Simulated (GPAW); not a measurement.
# Na K ELNES/XANES of NaYS2 (R-3m) from DFT

How does the Na K edge of NaYS2 (R-3m) move when the bonds are compressed or stretched?

Program: GPAW 26.7.0. Level of theory: X-ray absorption from dipole matrix elements to empty bands, plane-wave PAW LDA. Results are calculated unless marked as measured.

## 1. The starting structure

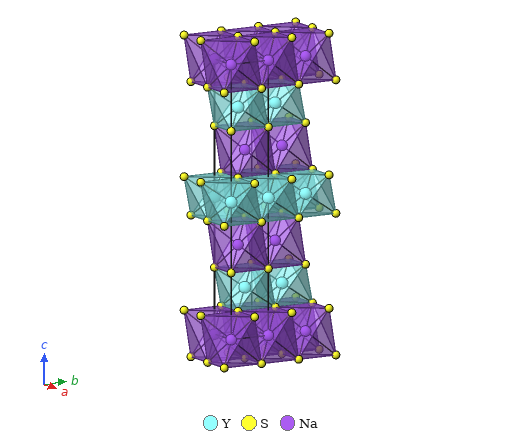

The starting structure, seen slightly off an axis (yttrium teal, sulfur yellow, sodium purple). 1×2×1 cells are drawn. This picture shows the conventional cell, with its axes. Some periodic images of atoms are drawn too.

Coordinates:

```cif
data_structure
_symmetry_space_group_name_H-M 'P 1'
_symmetry_Int_Tables_number 1
_cell_length_a 7.0060
_cell_length_b 7.0060
_cell_length_c 7.0060
_cell_angle_alpha 32.836
_cell_angle_beta 32.836
_cell_angle_gamma 32.836
_cell_volume 89.95
loop_
_atom_site_label
_atom_site_type_symbol
_atom_site_fract_x
_atom_site_fract_y
_atom_site_fract_z
_atom_site_occupancy
Y1 Y 0.50000 0.50000 0.50000 1
S2 S 0.75740 0.75740 0.75740 1
S3 S 0.24260 0.24260 0.24260 1
Na4 Na 0.00000 0.00000 0.00000 1
```

## 2. Ground state of the crystal

A plain self-consistent run shows whether there is a gap, which decides the set-up of the core-hole run.

Contents of scf.py:

```python
import numpy as np
from ase import Atoms
from ase.parallel import parprint, paropen
from gpaw import GPAW, PW, FermiDirac, Mixer, MixerDif, setup_paths
from gpaw.test import gen
setup_paths.insert(0, '.')
gen('Na', name='nch1s', xcname='LDA', corehole=(1, 0, 0), write_xml=True)
from gpaw.mpi import world
world.barrier()

atoms = Atoms('YS2Na',
    cell=[[1.9802, 1.143269, 6.62233333],
     [-1.9802, 1.143269, 6.62233333],
     [0, -2.28653801, 6.62233333]],
    scaled_positions=[[0.5, 0.5, 0.5],
     [0.7574, 0.7574, 0.7574],
     [0.2426, 0.2426, 0.2426],
     [0, 0, 0]],
    pbc=True)
atoms.calc = calc = GPAW(legacy_gpaw=True, mode=PW(500), xc='LDA', setups={3: 'nch1s'},
    kpts={'size': (7, 7, 7), 'gamma': True}, occupations=FermiDirac(0.05),
    charge=0, mixer=Mixer(0.1, 5, 50), maxiter=150,
    convergence={'density': 0.0001}, txt='scf.txt')
energy = atoms.get_potential_energy() + calc.get_reference_energy()
ef = calc.get_fermi_level()
out = dict(energy=energy, fermi=ef, forces=atoms.get_forces().tolist())
parprint(f'all-electron energy {energy:.4f} eV, Fermi level {ef:.4f} eV')
ev = np.array([[calc.get_eigenvalues(k, s) for k in range(len(calc.get_ibz_k_points()))] for s in range(calc.get_number_of_spins())])
out['homo'], out['lumo'], out['counts'] = ev[ev < ef].max(), ev[ev > ef].min(), sorted(set((ev < ef).sum((0, 2)).tolist()))
out['filled'] = (ev[:, 0] < ef).sum(1).tolist()
import json
with paropen('out.json', 'w') as f:
    json.dump(out, f)
```

On the command line:

```
$ OMP_NUM_THREADS=1 mpirun -n 2 gpaw python scf.py
```

Numbers of over 12 decimals in the logs are rounded to 6 here.

Log:

```text
Input parameters:
  convergence: {density: 0.0001}
  kpts: {gamma: True,
         size: (7, 7, 7)}
  maxiter: 150
  mixer: {backend: pulay,
          beta: 0.1,
          method: separate,
          nmaxold: 5,
          weight: 50}
  mode: {ecut: 500.0,
         name: pw}
  occupations: {fixmagmom: False,
                name: fermi-dirac,
                width: 0.05}
  setups: {3: nch1s}

Initialize ...

[... PAW data sets ...]

Reference energy: -118035.762854  # eV

Spin-paired calculation

[... convergence settings ...]
Symmetries present (total): 4
  [... symmetry matrices ...]

343 k-points: 7 x 7 x 7 Monkhorst-Pack grid
100 k-points in the irreducible part of the Brillouin zone
       k-points in crystal coordinates                weights
   0:     0.00000000    0.00000000    0.00000000          1/343
   1:     0.00000000    0.00000000    0.14285714          2/343
   2:     0.00000000    0.00000000    0.28571429          2/343
   3:     0.00000000    0.00000000    0.42857143          2/343
   4:     0.14285714   -0.14285714    0.00000000          2/343
   5:     0.14285714   -0.14285714    0.14285714          4/343
   6:     0.14285714   -0.14285714    0.28571429          4/343
   7:     0.14285714   -0.14285714    0.42857143          4/343
   8:     0.14285714    0.00000000   -0.42857143          4/343
   9:     0.14285714    0.00000000   -0.28571429          4/343
          ...
  99:     0.42857143    0.42857143    0.42857143          2/343

Wave functions: Plane wave expansion
  Cutoff energy: 500.000 eV
  Number of coefficients (min, max): 2270, 2298
  Pulay-stress correction: 0.000000 eV/Ang^3 (de/decut=0.000000)
  Using FFTW library
  Wavefunction extrapolation:
    Improved wavefunction reuse through dual PAW basis

Occupation numbers: Fermi-Dirac:
  width: 0.0500  # eV

Eigensolver
   Davidson(niter=2)

Densities:
  Coarse grid: 40*40*40 grid
  Fine grid: 80*80*80 grid
  Total Charge: 0.000000

Density mixing:
  Method: separate
  Backend: pulay
  Linear mixing parameter: 0.1
  old densities: 5
  Width of damping distribution: 1.1
  Damping of long wavelength oscillations: 50

[... Hamiltonian set-up ...]
Number of atoms: 4
Number of atomic orbitals: 28
Number of bands in calculation: 22
Number of valence electrons: 30
Bands to converge: occupied

... initialized

Initializing position-dependent things.

Density initialized from atomic densities
Creating initial wave functions:
  22 bands from LCAO basis set

       S

       Y

       S

       Na

Atomic positions and initial magnetic moments

Positions:
   0 Y      0.000000   -0.000000    9.933500    ( 0.0000,  0.0000,  0.0000)
   1 S      0.000000   -0.000000   15.047266    ( 0.0000,  0.0000,  0.0000)
   2 S     -0.000000   -0.000000    4.819734    ( 0.0000,  0.0000,  0.0000)
   3 Na     0.000000    0.000000    0.000000    ( 0.0000,  0.0000,  0.0000)

Unit cell:
           periodic     x           y           z      points  spacing
  1. axis:    yes    1.980200    1.143269    6.622333    40     0.0845
  2. axis:    yes   -1.980200    1.143269    6.622333    40     0.0845
  3. axis:    yes    0.000000   -2.286538    6.622333    40     0.0845

  Lengths:   7.005966   7.005966   7.005966
  Angles:   32.836241  32.836241  32.836241

Effective grid spacing dv^(1/3) = 0.1120

iter:   1   -24.418479
iter:   2   -24.127223   -1.73  -1.12
iter:   3   -23.726015   -1.57  -1.20
iter:   4   -23.717612   -2.64  -1.50
iter:   5   -23.726610c  -2.25  -1.58
iter:   6   -23.715425c  -3.05  -2.14
iter:   7   -23.712983c  -4.00  -2.44
iter:   8   -23.712195c  -4.39  -2.70
iter:   9   -23.712156c  -4.56  -3.04
iter:  10   -23.712009c  -4.97  -3.08
iter:  11   -23.712010c  -6.07  -3.75
iter:  12   -23.712009c  -6.86  -3.84
iter:  13   -23.712008c  -7.22  -4.07c
iter:  14   -23.712008c  -8.16c -4.29c

Converged after 14 iterations.

Dipole moment: (0.000000, -0.000000, -0.000000) |e|*Ang

Energy contributions relative to reference atoms: (reference = -118035.762854)

Kinetic:        +17.027886
Potential:      -18.724133
External:        +0.000000
XC:             -21.860410
Entropy (-ST):   -0.000000
Local:           -0.155351
SIC:             +0.000000
--------------------------
Free energy:    -23.712008
Extrapolated:   -23.712008

Showing only first 2 kpts
 Kpt  Band  Eigenvalues  Occupancy
  0    13      3.46782    2.00000
  0    14      3.46782    2.00000
  0    15      6.82455    0.00000
  0    16      6.82455    0.00000

  1    13      3.23066    2.00000
  1    14      3.35129    2.00000
  1    15      6.67439    0.00000
  1    16      7.22878    0.00000

Fermi level: 4.47664

Gap: 2.158 eV
Transition (v -> c):
  (s=0, k=0, n=14, [0.00, 0.00, 0.00]) -> (s=0, k=95, n=15, [0.43, 0.43, -0.14])
Direct/indirect transitions are different
Direct gap: 2.968 eV
Transition at: (s=0, k=95, n=14, [0.43, 0.43, -0.14])

Forces in eV/Ang:
  0 Y     0.00000    0.00000    0.00000
  1 S     0.00000   -0.00000    0.20339
  2 S     0.00000    0.00000   -0.20339
  3 Na    0.00000    0.00000    0.00000
Scalar-relativistic atomic LDA calculation for Na (Sodium, Z=11)
Core hole in 1s state (1s occupation: 2.0)
450 radial gridpoints.
|------------------------------------------------|
|------------------------------------------------|
[... the atom generator's iteration count ...]

Energy contributions:
-------------------------
Kinetic:     +161.500230
XC:           -13.538620
Potential:   -309.611169
-------------------------
Total:       -161.649559

state      eigenvalue         ekin         rmax
-----------------------------------------------
1s^2.0 :   -37.779015    55.931653        0.093
2s^2.0 :    -2.070044     6.803056        0.609
2p^6.0 :    -1.059325     5.944816        0.540
3s^1.0 :    -0.103607     0.361914        3.239
3p^0.0 :    -0.028429     0.162927        4.946
-----------------------------------------------
(units: Bohr and Hartree)

Generating PAW setup
Kinetic energy of the core from tauc = 125.663498
Cutoffs:
rc(s)=2.270
rc(p)=2.300
rc(d)=2.340
rc(vbar)=2.330
rc(comp)=2.230
rc(nct)=2.340

Kinetic energy of the core states: 125.469417
Charge: 0.0
Core electrons: 4.0
Valence electrons: 7.0
Pseudo-core charge: 0.145027
Shape function alpha=2.011
Pseudo-electron charge 1.893155
state    eigenvalue         norm
--------------------------------
3s(1) :    -0.103607     0.998378
*s    :     0.896393
2p(6) :    -1.059325     0.124958
3p(0) :    -0.028429     0.994890
*d    :     0.000000
--------------------------------

Diagonalizing with gridspacing h=0.050

state   all-electron     PAW
-------------------------------
3s:      -0.103607    -0.103618
2p:      -1.059325    -1.059594
*d:                    0.024976
*f:                    0.060628
-------------------------------
all-electron energy -118059.4749 eV, Fermi level 4.4766 eV
```

Run time: 1.8 min. Hardware: 2 MPI ranks of Arm Neoverse V2, shared host; peak memory 0.32 GiB.

The mesh shows a gap of 2.16 eV, so the hole is first treated in a charged cell, without the excited electron.

## 3. Supercell without a hole, the energy reference

The photon energy needs a difference of total energies, so the cell and mesh of the coming hole run are first run without a hole.

Edit scf.py of step 2 so:

```diff
@@ -10,13 +10,21 @@
 
-atoms = Atoms('YS2Na',
-    cell=[[1.9802, 1.143269, 6.62233333],
-     [-1.9802, 1.143269, 6.62233333],
-     [0, -2.28653801, 6.62233333]],
-    scaled_positions=[[0.5, 0.5, 0.5],
-     [0.7574, 0.7574, 0.7574],
-     [0.2426, 0.2426, 0.2426],
-     [0, 0, 0]],
+atoms = Atoms('Y3S6Na3',
+    cell=[[0, 6.85961402, 0],
+     [5.9406, 3.42980701, 0],
+     [-1.9802, -1.143269, -6.62233333]],
+    scaled_positions=[[0, 0.5, 0.5],
+     [0.33333333, 0.83333333, 0.5],
+     [0.66666667, 0.16666667, 0.5],
+     [0, 0.2426, 0.7278],
+     [0.33333333, 0.57593333, 0.7278],
+     [0.66666667, 0.90926667, 0.7278],
+     [0, 0.7574, 0.2722],
+     [0.33333333, 0.09073333, 0.2722],
+     [0.66666667, 0.42406667, 0.2722],
+     [0, 0, 0],
+     [0.33333333, 0.33333333, 0],
+     [0.66666667, 0.66666667, 0]],
     pbc=True)
-atoms.calc = calc = GPAW(legacy_gpaw=True, mode=PW(500), xc='LDA', setups={3: 'nch1s'},
-    kpts={'size': (7, 7, 7), 'gamma': True}, occupations=FermiDirac(0.05),
+atoms.calc = calc = GPAW(legacy_gpaw=True, mode=PW(500), xc='LDA', setups={9: 'nch1s'},
+    kpts={'size': (2, 2, 2), 'gamma': True}, occupations=FermiDirac(0.02),
     charge=0, mixer=Mixer(0.1, 5, 50), maxiter=150,
```

Log:

```text
Input parameters:
  convergence: {density: 0.0001}
  kpts: {gamma: True,
         size: (2, 2, 2)}
  maxiter: 150
  mixer: {backend: pulay,
          beta: 0.1,
          method: separate,
          nmaxold: 5,
          weight: 50}
  mode: {ecut: 500.0,
         name: pw}
  occupations: {fixmagmom: False,
                name: fermi-dirac,
                width: 0.02}
  setups: {9: nch1s}

Initialize ...

[...]
3s(1) :    -0.103607     0.998378
*s    :     0.896393
2p(6) :    -1.059325     0.124958
3p(0) :    -0.028429     0.994890
*d    :     0.000000
--------------------------------

Diagonalizing with gridspacing h=0.050

state   all-electron     PAW
-------------------------------
3s:      -0.103607    -0.103618
2p:      -1.059325    -1.059594
*d:                    0.024976
*f:                    0.060628
-------------------------------
all-electron energy -354178.3733 eV, Fermi level 4.1521 eV
[key lines of the parts left out:]
Converged after 15 iterations.
Dipole moment: (-0.000000, 0.000000, -0.000000) |e|*Ang
Free energy:    -71.084771
Fermi level: 4.15209
```

The job ended after 37 s (2 MPI ranks; peak memory 0.33 GiB).

Reference energy: -354178.373 eV with the cores included.

[end of part 1 of 3]

[Banner, clock and machine lines of the logs are left out without a mark of their own.]

[Logs are printed without paths, hosts, clocks, repeated set-up lines and the standing remarks that a program may print on its own settings, such as how far it seeks lower states.]

[Hosts, paths, dates, database ids (printed as entryN), source tags and the programs' standing remarks are cut or masked in the printed files.]

[Lists of maxima count a maximum above −3 eV only where it reaches 4 % of the highest in the window and stands out from its surroundings by 2 % of it (1.5 % where it reaches 55 %); shoulders and weaker maxima are passed over, and of the rest the first, up to two pre-edge ones and the few strongest are named.]
